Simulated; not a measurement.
# Run report: HfS, single-point calculation

The run: single-point calculation of HfS (2 atoms in the cell). Method and program: DFT PBE, scalar-relativistic, plane waves, PAW, no spin polarisation.

The structure derives from a Materials Project entry.

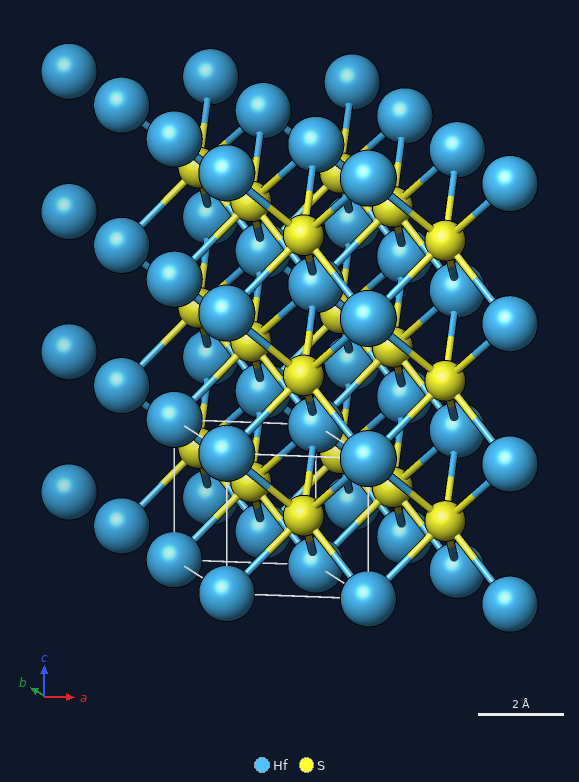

**Figure 1.** The structure as given in the input (ball-and-stick view of the cell of the calculation, repeated 2 × 3 × 3, seen slightly off an axis). An atom can appear more than once, as a periodic image. Near neighbours in the periodic cell (some may lie outside the picture): Hf has 6 S at 2.60 Å; S has 6 Hf at 2.60 Å.

The input
```yaml
crystal:
  lattice:
    - [3.3851959966, 0.0, 0.0]
    - [-1.6925979983, 2.9316657298, 0.0]
    - [0.0, 0.0, 3.42923596]
  atoms:
    - { symbol: Hf, position: [0.0, 0.0, 0.0] }
    - { symbol: S, position: [0.66666667, 0.33333333, 0.5] }
basis:
  ecutwfc: 420
kpoints:
  mp_grid: { grid: [6, 6, 6] }
hamiltonian:
  xc: pbe
scf:
  occupations: { method: gaussian, width: 0.1 }
output:
  forces: true
  stress: true
  eigenvalues: true
```

Machine: 2 threads of Intel Xeon (Granite Rapids), 32 GiB of memory available, shared host.

Launch command:
```bash
dft run input.yaml --threads 2 --pin off --max-ram 5120MiB --backend cpu --events-out ev --progress --plain --runs-dir out
```

Log
```
Engine: dft, x86_64-unknown-linux-gnu
Pseudopotentials: kind: paw
Pseudopotential: Hf, paw, valence charge 26, recommended cutoff 420 eV (normal), Hf.paw
Pseudopotential: S, paw, valence charge 6, recommended cutoff 420 eV (normal), S.paw
Functional definition: PBE
  parameter kappa = 0.804
  parameter beta = 0.06672455060314922
  exchange = pbe_x(kappa = kappa, mu = beta*pi^2/3)
  correlation = pbe_c(beta = beta)
Crystal: 2 atoms, lattice volume = 34.033 Å³
Basis set: ecut = 420 eV, 671 PW (Γ), exchange–correlation on 48×48×48 points (8 copies of the dense FFT grid, shifted against one another)
Bands: 20, of which v1, the nominal top of the filled ones, is band 16 counted from 1 (15 counted from 0)
Symmetry: 12 space group operations
Space group: P-6m2 (ITA 187), of the structure as read, at distance tolerance 3.2e-5 Å
k-points: 28 of 216 (time reversal used)
Non-local potential: Hf, projectors of the file, l = 0: 3, l = 1: 2, l = 2: 2, l = 3: 3
Non-local potential: S, projectors of the file, l = 0: 2, l = 1: 2, l = 2: 2
PAW form: soft (Blöchl's): semilocal exchange-correlation on the pseudo side does not see the compensation charge
PAW one-centre angular grid: Hf, 590 points (default); XC on 64 Gauss nodes
PAW one-centre angular grid: S, 110 points (default); XC on 64 Gauss nodes
Initial density: superposition of atomic densities (neutral atoms: chi_scale 0, normalization atom), corrected by the library's trained network
Initial wavefunctions: pseudopotential atomic-orbital guess
Functional: x = pbe(κ = 0.804, μ = 0.2195149727645171), c = pbe(β = 0.06672455060314922)
SCF iter   1: F=—  HF=-16626.423197 eV  |F-HF|=—  |Δ(HF+E_count)|=         —  Δρ=5.47e-3  dr2=1.24e-2  ethr=1.77e-3  ⟨swp⟩=5.0  Hψ=2399  notcnv=0
preconditioner: auto → none  [metal: Δε(μ)=0.037 eV  Ē_g=17.285 eV  σ=0.100 eV  W_gap=0.20  n_scr=8 (ndim 8)  ℏωp=34.9 eV  f_vac=0.000  D(μ)=0.35/eV (n_scr^D=0)  sad-step TF]
SCF iter   2: F=—  HF=-16626.421150 eV  |F-HF|=—  |Δ(HF+E_count)|=   2.05e-3  Δρ=3.38e-3  dr2=5.06e-3  ethr=3.86e-5  ⟨swp⟩=1.2  Hψ=793  notcnv=0
SCF iter   3: F=—  HF=-16626.420730 eV  |F-HF|=—  |Δ(HF+E_count)|=   4.20e-4  Δρ=1.49e-3  dr2=1.22e-3  ethr=1.58e-5  ⟨swp⟩=2.0  Hψ=970  notcnv=0
SCF iter   4: F=—  HF=-16626.419991 eV  |F-HF|=—  |Δ(HF+E_count)|=   7.39e-4  Δρ=2.63e-4  dr2=1.07e-5  ethr=3.82e-6  ⟨swp⟩=2.0  Hψ=1006  notcnv=0
SCF iter   5: F=—  HF=-16626.420034 eV  |F-HF|=—  |Δ(HF+E_count)|=   4.26e-5  Δρ=4.46e-5  dr2=8.34e-7  ethr=3.35e-8  ⟨swp⟩=2.0  Hψ=1006  notcnv=0
SCF iter   6: F=—  HF=-16626.420033 eV  |F-HF|=—  |Δ(HF+E_count)|=   3.65e-7  Δρ=3.43e-5  dr2=5.95e-7  ethr=3.13e-10  ⟨swp⟩=6.2  Hψ=2801  notcnv=0
SCF iter   7: F=-16626.420033 eV  HF=-16626.420033 eV  |F-HF|=1.05e-8  |Δ(HF+E_count)|=   2.22e-7  Δρ=5.94e-6  dr2=9.10e-9  ethr=3.13e-10  ⟨swp⟩=3.1  Hψ=2418  notcnv=0
SCF 1 converged in 7 iterations: F = -16626.420033 eV  dr2 = 9.10e-9
  greatest PAW one-centre occupation: 0.998 electrons in one spin orbital (limit 2), on the Hf atom at site 0 (counted from 0), in its partial waves of l = 0
SCF converged after 7 iterations
Free energy (F): -16626.420033 eV
Harris-Foulkes:  -16626.420033 eV  (|F-HF|=1.05e-8)
Internal energy: -16626.418290 eV  (E = F + TS)
E sigma→0 (E₀):  -16626.419161 eV
Entropy (-TS):   -0.001743 eV (-0.872 meV/atom)
Fermi energy:    18.703574 eV
--- Per-component energies (eV) ---
  E_band       = 40.666512
  E_kinetic    = 534.522883
  E_local      = -5665.902442  (includes V_loc(G=0)·N_el)
  E_nonlocal   = -1216.636995
  E_hartree    = 2662.522759
  E_xc         = -399.012437
  E_vxc        = -356.455418  (∫ρ·V_xc dr)
  E_paw        = -7527.164206  (= ΣΔE_a)
  E_vpaw       = 1420.094642  (= ΣTr[D̂ρ^β])
  E_aug_tail   = 0.000000  (compensation charges beyond the density's cutoff)
  E_ewald      = -5014.747851
  E_smearing   = -0.001743  (= −TS)
  E_closure    = 0.000000  (closes the sum)
  Σ components = -16626.420033   (vs F -16626.420033, Δ=0.00e0)
--- Forces (eV/Å), atoms counted from 1 ---
  atom   1  Hf    -0.00000000     0.00000000     0.00000000
  atom   2  S     -0.00000000     0.00000000     0.00000000
  max |Σ_I F_I| component: 2.06e-16 eV/Å
--- Stress (GPa, compression-positive) ---
        1.826397       0.000000      -0.000000
       -0.000000       1.826397      -0.000000
       -0.000000      -0.000000       2.752030
  P = ⅓ Tr σ = 2.1349 GPa (21.349 kbar)
--- Band table (eV; the first three rows and the last of 28) ---
  k-point 0: bands = ["-43.9622", "-12.7257", "-12.4718", "-12.4718", "2.2915", "6.0633", "6.0652", "6.0652", "6.0679", "6.0679", "6.1064", "6.1481", "14.6037", "14.6037", "14.8204", "15.5185", "20.2118", "21.2147", "21.2147", "21.5903"]
  k-point 1: bands = ["-43.9601", "-12.7986", "-12.4660", "-12.4660", "2.6189", "6.0577", "6.0620", "6.0620", "6.0723", "6.0723", "6.1054", "6.1481", "12.8158", "14.7325", "14.7325", "17.2716", "19.6329", "19.6329", "20.9652", "22.6013"]
  k-point 2: bands = ["-43.9561", "-12.9405", "-12.4542", "-12.4542", "3.3853", "6.0535", "6.0544", "6.0544", "6.0830", "6.0830", "6.0984", "6.1482", "10.7341", "14.9685", "14.9685", "18.7138", "18.7138", "19.4176", "21.5162", "21.5162"]
  k-point 27: bands = ["-43.9348", "-12.8951", "-12.7125", "-12.6780", "4.0984", "6.0687", "6.0722", "6.0758", "6.0761", "6.1052", "6.1330", "6.1634", "11.3545", "12.0596", "13.5005", "18.3076", "21.1131", "22.5214", "22.8471", "24.2904"]
```

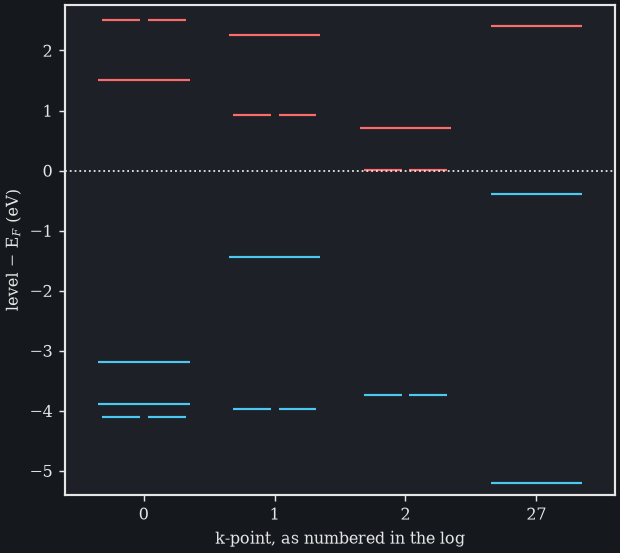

**Figure 2.** Kohn–Sham levels near the Fermi level (dotted) at the few k-points that the log prints; levels within 0.02 eV of each other stand side by side. The system is metallic on the full mesh.

Key numbers

```tsv
quantity	value
outcome	converged
space group (tolerance 0.01 Å)	P-6m2 (187)
electrons treated	32
free energy	−16626.4200 eV
Fermi energy	18.704 eV
gap on the k-point mesh	none (metallic)
pressure	2.13 GPa
largest force (length of the vector)	under 0.001 eV/Å
wall time	0.9 s (CPU time 1.6 s)
peak memory	0.33 GiB
```

Remarks

Spin–orbit coupling is left out, which matters for Hf.
